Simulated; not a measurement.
## Run report: HfTl2PbS4, field-gradient calculation (part 1 of 2)

HfTl2PbS4 (C2/c, 16 atoms in the cell), computed with DFT, PBE, plane-wave PAW, default files, scalar-relativistic, no spin polarisation.

Its volume is 0.95 times that of the source entry. It belongs to a series of runs on one base structure; here: volume scaled by 0.95. Figures and captions count atoms from 1; the log counts them from 0 in places.

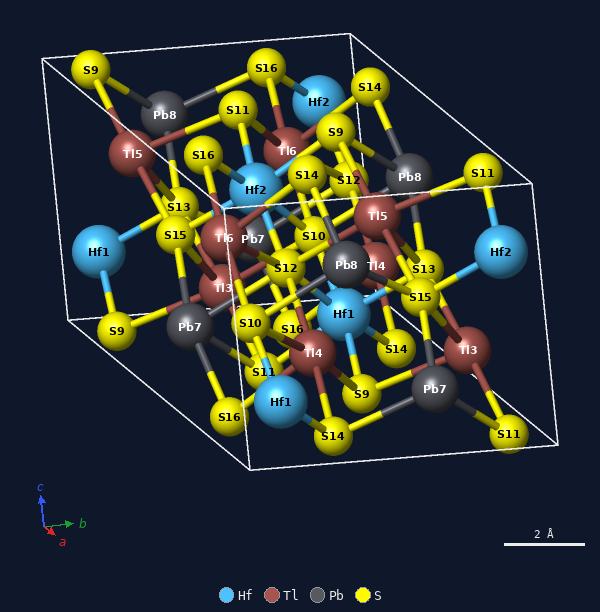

**Figure 1.** The input geometry (ball-and-stick view of the cell 2 times as large as that of the calculation, set on its symmetry axes, seen slightly off an axis; atoms are numbered from 1 in the order of the input).

### Key numbers

| quantity | value |
| --- | --- |
| outcome | converged |
| space group (tolerance 0.01 Å) | C2/c (15) |
| electrons treated | 180 |
| free energy | −108262.4735 eV |
| Fermi energy | 9.899 eV |
| pressure | 5.74 GPa |
| field gradient V_zz (10²¹ V/m²) | Hf 2.03, Hf 2.03, Tl −7.19, Tl −7.19, Tl −7.19, Tl −7.19, Pb 5.10, Pb 5.10 (the first 8 of 16 sites) |
| largest force (length of the vector) | 0.382 eV/Å |
| hardware | 1 thread of Arm Neoverse V2, 24 GiB of memory available, shared host |
| wall time | 1.7 min |
| peak memory | 1.2 GiB |

### Remarks

The program warns: the field gradients leave out spin–orbit coupling. Spin–orbit coupling is left out, which matters for Hf, Pb and Tl. The cell is under a pressure of 5.7 GPa at this level, so it is not at its equilibrium volume.

### Input
```yaml
crystal:
  lattice:
    - [7.6036272113, -4.0430289038, 0.0]
    - [7.6036272113, 4.0430289038, 0.0]
    - [-2.1764476645, 0.0, 6.2271541698]
  atoms:
    - { symbol: Hf, position: [0.8788141752, 0.1211858248, 0.25] }
    - { symbol: Hf, position: [0.1211858248, 0.8788141752, 0.75] }
    - { symbol: Tl, position: [0.8750417823, 0.6231098092, 0.2308846391] }
    - { symbol: Tl, position: [0.3768901908, 0.1249582177, 0.2691153609] }
    - { symbol: Tl, position: [0.1249582177, 0.3768901908, 0.7691153609] }
    - { symbol: Tl, position: [0.6231098092, 0.8750417823, 0.7308846391] }
    - { symbol: Pb, position: [0.3768973973, 0.6231026027, 0.25] }
    - { symbol: Pb, position: [0.6231026027, 0.3768973973, 0.75] }
    - { symbol: S, position: [0.9944203515, 0.1983204305, 0.0035074674] }
    - { symbol: S, position: [0.8016795695, 0.0055796485, 0.4964925326] }
    - { symbol: S, position: [0.0055796485, 0.8016795695, 0.9964925326] }
    - { symbol: S, position: [0.1983204305, 0.9944203515, 0.5035074674] }
    - { symbol: S, position: [0.7696869375, 0.4442188765, 0.4634830163] }
    - { symbol: S, position: [0.5557811235, 0.2303130625, 0.0365169837] }
    - { symbol: S, position: [0.2303130625, 0.5557811235, 0.5365169837] }
    - { symbol: S, position: [0.4442188765, 0.7696869375, 0.9634830163] }
kpoints:
  mp_grid: { grid: [4, 4, 5] }
scf:
  occupations: { method: fermi_dirac, width: 0.02 }
hamiltonian:
  xc: pbe
  pseudopotentials: { kind: paw }
output:
  forces: true
  stress: true
  populations: true
  efg:
    quadrupole_moments_barn: { Hf: 3.365, S: -0.0694 }
    contact_densities: true
  write_density: true
  write_potential: true
  elf: true
  volumetric_format: npy
```

Run as:
```bash
dft run input.yaml --threads 1 --pin off --max-ram 3072MiB --backend cpu --events-out ev --progress --plain --runs-dir out
```

### Log
```
Hf, Tl, Pb: output.efg is read without spin–orbit coupling, which moves field gradients at and beside such atoms by some per cent and up to a factor of two; PAW files take it under magnetization.noncollinear and magnetization.spin_orbit
Engine: dft, aarch64-unknown-linux-gnu
Pseudopotentials: kind: paw
Pseudopotential: Hf, paw, valence charge 26, recommended cutoff 420 eV (normal), Hf.paw
Pseudopotential: Tl, paw, valence charge 13, recommended cutoff 420 eV (normal), Tl.paw
Pseudopotential: Pb, paw, valence charge 14, recommended cutoff 420 eV (normal), Pb.paw
Pseudopotential: S, paw, valence charge 6, recommended cutoff 420 eV (normal), S.paw
Functional definition: PBE
  parameter kappa = 0.804
  parameter beta = 0.06672455060314922
  exchange = pbe_x(kappa = kappa, mu = beta*pi^2/3)
  correlation = pbe_c(beta = beta)
Crystal: 16 atoms, lattice volume = 382.866 Å³
Basis set: ecut = 420 eV, 7483 PW (Γ), exchange–correlation on 120×120×90 points (8 copies of the dense FFT grid, shifted against one another)
Bands: 108, of which v1, the nominal top of the filled ones, is band 90 counted from 1 (89 counted from 0)
Symmetry: 4 space group operations
Space group: C2/c (ITA 15), of the structure as read, at distance tolerance 7.3e-5 Å
k-points: 27 of 80
Non-local potential: Hf, projectors of the file, l = 0: 3, l = 1: 2, l = 2: 2, l = 3: 3
Non-local potential: Tl, projectors of the file, l = 0: 2, l = 1: 2, l = 2: 2, l = 3: 1
Non-local potential: Pb, projectors of the file, l = 0: 2, l = 1: 2, l = 2: 2, l = 3: 2
Non-local potential: S, projectors of the file, l = 0: 2, l = 1: 2, l = 2: 2
PAW form: soft (Blöchl's): semilocal exchange-correlation on the pseudo side does not see the compensation charge
PAW one-centre angular grid: Hf, 590 points (default); XC on 64 Gauss nodes
PAW one-centre angular grid: Tl, 590 points (default); XC on 64 Gauss nodes
PAW one-centre angular grid: Pb, 590 points (default); XC on 64 Gauss nodes
PAW one-centre angular grid: S, 110 points (default); XC on 64 Gauss nodes
Initial density: superposition of atomic densities (neutral atoms: chi_scale 0, normalization atom), corrected by the library's trained network
Initial wavefunctions: pseudopotential atomic-orbital guess
Functional: x = pbe(κ = 0.804, μ = 0.2195149727645171), c = pbe(β = 0.06672455060314922)
SCF iter   1: F=—  HF=-108262.470780 eV  |F-HF|=—  |Δ(HF+E_count)|=         —  Δρ=1.11e-3  dr2=1.07e-2  ethr=1.77e-3  ⟨swp⟩=6.3  Hψ=10902  notcnv=0  defer=13
preconditioner: auto → Resta (q_TF=auto, 2.406 Å⁻¹)  ε∞=5.0  [insulator: Δε(μ)=0.646 eV  Ē_g=12.161 eV  σ=0.020 eV  W_gap=1.00  n_scr=94 (ndim 8)  ℏωp=24.3 eV  f_vac=0.006  D(μ)=0.00/eV (n_scr^D=0)  ε∞_Penn≈5.0]
SCF iter   2: F=—  HF=-108262.472725 eV  |F-HF|=—  |Δ(HF+E_count)|=   1.95e-3  Δρ=5.72e-4  dr2=1.03e-3  ethr=5.95e-6  ⟨swp⟩=2.6  Hψ=5658  notcnv=0  defer=160
SCF iter   3: F=—  HF=-108262.473198 eV  |F-HF|=—  |Δ(HF+E_count)|=   4.73e-4  Δρ=2.47e-4  dr2=2.20e-4  ethr=5.70e-7  ⟨swp⟩=2.0  Hψ=4748  notcnv=0  defer=160
SCF iter   4: F=—  HF=-108262.473312 eV  |F-HF|=—  |Δ(HF+E_count)|=   1.14e-4  Δρ=8.70e-5  dr2=2.87e-5  ethr=1.22e-7  ⟨swp⟩=2.0  Hψ=5035  notcnv=0  defer=160
SCF iter   5: F=—  HF=-108262.473496 eV  |F-HF|=—  |Δ(HF+E_count)|=   1.84e-4  Δρ=3.11e-5  dr2=4.07e-6  ethr=1.59e-8  ⟨swp⟩=2.0  Hψ=5034  notcnv=0  defer=160
SCF iter   6: F=—  HF=-108262.473499 eV  |F-HF|=—  |Δ(HF+E_count)|=   2.88e-6  Δρ=8.59e-6  dr2=3.84e-7  ethr=2.26e-9  ⟨swp⟩=2.0  Hψ=4470  notcnv=0  defer=160
SCF iter   7: F=-108262.473499 eV  HF=-108262.473499 eV  |F-HF|=2.41e-8  |Δ(HF+E_count)|=   3.32e-7  Δρ=2.43e-6  dr2=3.06e-8  ethr=5.56e-11  ⟨swp⟩=14.6  Hψ=23529  notcnv=0
SCF 1 converged in 7 iterations: F = -108262.473499 eV  dr2 = 3.06e-8
  greatest PAW one-centre occupation: 0.999 electrons in one spin orbital (limit 2), on the Hf atom at site 1 (counted from 0), in its partial waves of l = 0
```

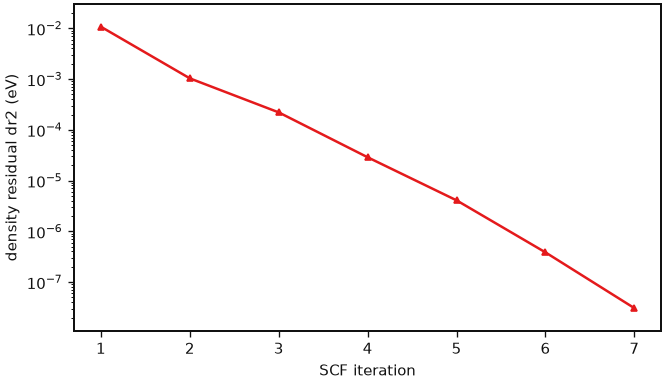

**Figure 2.** Convergence of the self-consistent field: density residual dr2 against the SCF iteration. The residual falls at every step.

```
SCF converged after 7 iterations
Free energy (F): -108262.473499 eV
Harris-Foulkes:  -108262.473499 eV  (|F-HF|=2.41e-8)
Internal energy: -108262.473499 eV  (E = F + TS)
E sigma→0 (E₀):  -108262.473499 eV
Fermi energy:    9.898799 eV
--- Per-component energies (eV) ---
  E_band       = -432.741023
  E_kinetic    = 3614.556374
  E_local      = -22601.031733  (includes V_loc(G=0)·N_el)
  E_nonlocal   = -287.411644
  E_hartree    = 9925.177604
  E_xc         = -2751.777589
  E_vxc        = -2077.236128  (∫ρ·V_xc dr)
  E_paw        = -80112.955694  (= ΣΔE_a)
  E_vpaw       = 1068.028767  (= ΣTr[D̂ρ^β])
  E_aug_tail   = 0.000241  (compensation charges beyond the density's cutoff)
  E_ewald      = -16049.031058
  E_smearing   = -0.000000  (= −TS)
  E_closure    = -0.000000  (closes the sum)
  Σ components = -108262.473499   (vs F -108262.473499, Δ=0.00e0)
--- Forces (eV/Å), atoms counted from 1 ---
  atom   1  Hf     0.00000000    -0.13010777     0.00000000
  atom   2  Hf     0.00000000     0.13010777     0.00000000
  atom   3  Tl    -0.02259186     0.01542083    -0.06532636
  atom   4  Tl     0.02259186     0.01542083     0.06532636
  atom   5  Tl     0.02259186    -0.01542083     0.06532636
  atom   6  Tl    -0.02259186    -0.01542083    -0.06532636
  atom   7  Pb     0.00000000    -0.03035650     0.00000000
  atom   8  Pb     0.00000000     0.03035650     0.00000000
  atom   9  S      0.35888142     0.12864645     0.01974896
  atom  10  S     -0.35888142     0.12864645    -0.01974896
  atom  11  S     -0.35888142    -0.12864645    -0.01974896
  atom  12  S      0.35888142    -0.12864645     0.01974896
  atom  13  S      0.24248373     0.19568870     0.16524051
  atom  14  S     -0.24248373     0.19568870    -0.16524051
  atom  15  S     -0.24248373    -0.19568870    -0.16524051
  atom  16  S      0.24248373    -0.19568870     0.16524051
  max |Σ_I F_I| component: 5.55e-17 eV/Å
--- Stress (GPa, compression-positive) ---
        5.687964       0.000000      -0.026390
        0.000000       5.781918       0.000000
       -0.026390       0.000000       5.762531
  P = ⅓ Tr σ = 5.7441 GPa (57.441 kbar)
--- PAW observables at the nuclei: V_zz in 10²¹ V/m², potentials from the cell's mean, atoms counted from 1 ---
  atom   1  Hf V_zz =    +2.027312   η = 0.3822   by run symmetry: allowed   C_q = +164.9530 MHz
            electrostatic potential = -14175.082879 V   contact ρ = 7528597.887000 e/Å³
  atom   2  Hf V_zz =    +2.027312   η = 0.3822   by run symmetry: allowed   C_q = +164.9530 MHz
            electrostatic potential = -14175.082879 V   contact ρ = 7528597.887000 e/Å³
  atom   3  Tl V_zz =    -7.188220   η = 0.9509   by run symmetry: allowed
            electrostatic potential = -17133.048694 V   contact ρ = 15283988.661359 e/Å³
  atom   4  Tl V_zz =    -7.188220   η = 0.9509   by run symmetry: allowed
            electrostatic potential = -17133.048694 V   contact ρ = 15283988.661359 e/Å³
  atom   5  Tl V_zz =    -7.188220   η = 0.9509   by run symmetry: allowed
            electrostatic potential = -17133.048694 V   contact ρ = 15283988.661359 e/Å³
  atom   6  Tl V_zz =    -7.188220   η = 0.9509   by run symmetry: allowed
            electrostatic potential = -17133.048694 V   contact ρ = 15283988.661359 e/Å³
  atom   7  Pb V_zz =    +5.098603   η = 0.3323   by run symmetry: allowed
            electrostatic potential = -17479.067377 V   contact ρ = 16532731.531302 e/Å³
  atom   8  Pb V_zz =    +5.098603   η = 0.3323   by run symmetry: allowed
            electrostatic potential = -17479.067377 V   contact ρ = 16532731.531302 e/Å³
  atom   9  S  V_zz =    +3.782333   η = 0.3199   by run symmetry: allowed   C_q = -6.3471 MHz
            electrostatic potential = -1637.622901 V   contact ρ = 19767.466188 e/Å³
  atom  10  S  V_zz =    +3.782333   η = 0.3199   by run symmetry: allowed   C_q = -6.3471 MHz
            electrostatic potential = -1637.622901 V   contact ρ = 19767.466188 e/Å³
  atom  11  S  V_zz =    +3.782333   η = 0.3199   by run symmetry: allowed   C_q = -6.3471 MHz
            electrostatic potential = -1637.622901 V   contact ρ = 19767.466188 e/Å³
  atom  12  S  V_zz =    +3.782333   η = 0.3199   by run symmetry: allowed   C_q = -6.3471 MHz
            electrostatic potential = -1637.622901 V   contact ρ = 19767.466188 e/Å³
  atom  13  S  V_zz =    -3.918762   η = 0.4977   by run symmetry: allowed   C_q = +6.5760 MHz
            electrostatic potential = -1637.649327 V   contact ρ = 19768.809122 e/Å³
  atom  14  S  V_zz =    -3.918762   η = 0.4977   by run symmetry: allowed   C_q = +6.5760 MHz
            electrostatic potential = -1637.649327 V   contact ρ = 19768.809122 e/Å³
  atom  15  S  V_zz =    -3.918762   η = 0.4977   by run symmetry: allowed   C_q = +6.5760 MHz
            electrostatic potential = -1637.649327 V   contact ρ = 19768.809122 e/Å³
  atom  16  S  V_zz =    -3.918762   η = 0.4977   by run symmetry: allowed   C_q = +6.5760 MHz
            electrostatic potential = -1637.649327 V   contact ρ = 19768.809122 e/Å³
--- Band table (eV; the first three rows and the last of 27) ---
  k-point 0: bands = ["-52.8535", "-52.8520", "-21.5822", "-21.5432", "-21.5430", "-21.5275", "-21.5275", "-21.5180", "-7.2793", "-7.2620", "-7.2425", "-7.2300", "-7.2068", "-7.1996", "-7.1799", "-7.1779", "-7.1754", "-7.1513", "-4.1824", "-3.1752", "-3.0694", "-3.0600", "-2.9921", "-2.9480", "-2.8823", "-2.8666", "-2.8007", "-2.7974", "-2.7945", "-2.7904", "-2.7873", "-2.7862", "-2.7852", "-2.7793", "-2.6877", "-2.6877", "-2.6726", "-2.6262", "-2.5281", "-2.5005", "-1.5041", "-1.5017", "-1.4737", "-1.4179", "-1.4147", "-1.4021", "-1.3884", "-1.3754", "-1.3674", "-1.3506", "-1.3343", "-1.3262", "-1.3227", "-1.3159", "-1.2701", "-1.2665", "-1.2539", "-1.2430", "-1.2384", "-1.1511", "1.2386", "1.3895", "2.7764", "3.4825", "3.5388", "3.8829", "4.8097", "5.4256", "5.5042", "5.7480", "5.8755", "5.9997", "6.0172", "6.4691", "6.4866", "6.4916", "6.8973", "6.9136", "6.9825", "6.9875", "7.0086", "7.1238", "7.2296", "7.3478", "7.7790", "7.9624", "7.9666", "8.2456", "8.2633", "8.5032", "10.2264", "11.2669", "11.2950", "11.3287", "11.5064", "11.7457", "11.9185", "12.0406", "12.0589", "12.1083", "12.5607", "12.6537", "13.1914", "13.2091", "13.4313", "13.5171", "13.6058", "13.7807"]
  k-point 1: bands = ["-52.8533", "-52.8521", "-21.5795", "-21.5505", "-21.5389", "-21.5286", "-21.5260", "-21.5180", "-7.2893", "-7.2603", "-7.2454", "-7.2168", "-7.2067", "-7.2023", "-7.1840", "-7.1816", "-7.1682", "-7.1499", "-4.0817", "-3.1502", "-3.1025", "-3.0612", "-3.0462", "-2.9438", "-2.8926", "-2.8795", "-2.8004", "-2.7977", "-2.7932", "-2.7903", "-2.7877", "-2.7861", "-2.7857", "-2.7827", "-2.7326", "-2.7228", "-2.6189", "-2.6174", "-2.5711", "-2.5240", "-1.5089", "-1.4907", "-1.4892", "-1.4380", "-1.4276", "-1.4045", "-1.3843", "-1.3626", "-1.3406", "-1.3383", "-1.3344", "-1.3252", "-1.3186", "-1.3123", "-1.2849", "-1.2828", "-1.2652", "-1.2454", "-1.1991", "-1.1479", "1.2525", "1.3719", "2.7342", "3.6243", "3.7981", "3.8177", "4.8496", "5.3709", "5.4720", "5.6897", "5.8083", "5.9899", "6.1165", "6.3565", "6.3612", "6.4864", "6.5764", "6.7049", "6.7118", "6.8501", "7.0793", "7.0854", "7.6008", "7.7922", "7.8933", "7.9379", "7.9668", "8.3094", "8.3556", "8.4631", "10.7033", "11.2335", "11.2430", "11.4135", "11.4932", "11.6219", "11.9217", "11.9803", "12.0071", "12.2031", "12.4536", "12.6561", "13.0439", "13.2048", "13.5086", "13.7900", "13.9511", "14.2225"]
```
